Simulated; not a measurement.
# Electronic density of states of 1T-MoS₂ bilayer

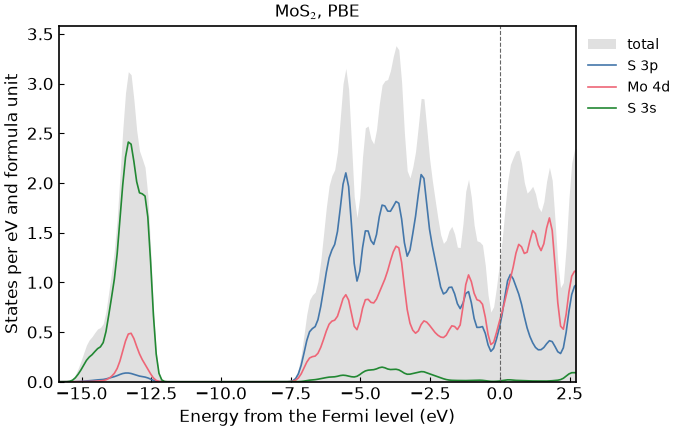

1T-MoS₂ bilayer, a = 3.134 Å in the plane. Computed with PBE (a plane-wave cutoff of 420 eV and 12 × 12 × 1 k-points). The curves are smoothed (Gaussian, σ = 0.13 eV). Zero is the Fermi level.

At the Fermi level the density of states is 1.3 states per eV and formula unit, a mix of Mo 4d (51 %) and S 3p (46 %). From the Fermi level filled states run without a break down to −7.3 eV; the lowest 1 eV of this range is mostly S 3p (62 %) with Mo 4d (29 %). The highest peak of filled states in the plot, at about −3.7 eV, is a mix of S 3p (54 %) and Mo 4d (40 %).

This form is metastable: the sheets' stable form is the 1H one, and the 1T form distorts in a doubled cell.

Run time: 25 s on 2 threads of AMD EPYC 7571, shared host (SCF, states at listed k-points, fields at the nuclei and DOS, PBE, MoS2, 6 atoms, k-mesh 12×12×1, cutoff 420 eV).
